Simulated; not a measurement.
# Formation energy of Ni_Si in SiO₂

Ni on a Si site (Ni_Si) in SiO₂ (P3₁21), in a supercell of 72 atoms. The total energies were computed with r²SCAN. Formation energies are given with chemical potentials of the pure elements. For Si that is the Si-rich limit. Other conditions shift all charge states alike, by an amount that depends on the compounds of Ni too. Each straight piece belongs to one charge state, whose charge is the slope; dots mark the transition levels.

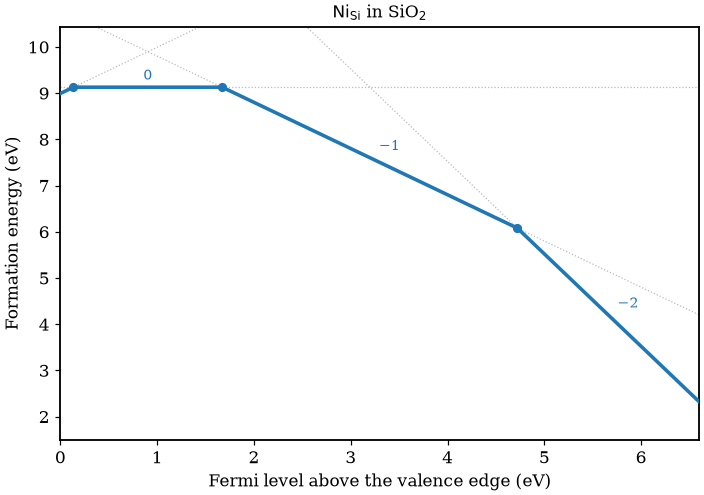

**Which charge state is the lowest with the Fermi level 2.6 eV above the valence edge, and what does the defect cost there?** −1, at 8.20 eV.

**Where is the level ε(+1/0)?** 0.13 eV above the valence edge, which is 6.47 eV below the conduction edge.

**Does it act as a donor or an acceptor when the Fermi level is in the middle of the gap?** As an acceptor: it is negatively charged.

Levels within about 0.2 eV of a band edge can't be told from shallow ones in a cell of 72 atoms. Charge states from +1 to −2 were run. Charged states carry corrections for the periodic images and the potential's zero, of up to 1.48 eV. The gap is 6.60 eV in r²SCAN, as a rule still less than the measured one. The chemical potential of Ni is that of the pure element; where a compound with the host's elements holds it more firmly, the true limit is lower, which raises all these energies alike and leaves the levels alone.

Measured cost of this study's runs, whether or not they are used above, all on 4 threads of Arm Neoverse V1, shared host:

| run | level | formula | atoms | charge | k-mesh | cutoff | runs | wall time |
| --- | --- | --- | --- | --- | --- | --- | --- | --- |
| relaxation of atoms | r2SCAN | Si23NiO48 | 72 | -2 to 0 | 1×1×1 | 500 eV | 2 | 3.7 to 6.4 min each |
| relaxation of atoms | r2SCAN, spin-polarised | Si23NiO48 | 72 | -2 to +1 | 1×1×1 | 500 eV | 8 | 5.8 to 17 min each |
| relaxation of atoms and bands | r2SCAN | SiO2 | 9 | 0 | 2×2×2 | 500 eV | 1 | 74 s |
| SCF, from a saved state | r2SCAN | Si23NiO48 | 72 | -2 to 0 | 2×2×2 | 500 eV | 9 | 1.8 to 3.8 min each |
| SCF and fields at the nuclei, from a saved state | r2SCAN, spin-polarised | Si23NiO48 | 72 | -2 to +1 | 2×2×2 | 500 eV | 8 | 3.5 to 6.5 min each |
| SCF and bands | r2SCAN | SiO2 | 9 | 0 | 4×4×4 | 500 eV | 1 | 44 s |
| place-levels (post-processing) | r2SCAN | Si23NiO48 | 72 | 0 | – | – | 1 | 1.1 s |

Each time is that of one step. Some steps read the files of earlier runs, which need not all be listed here.
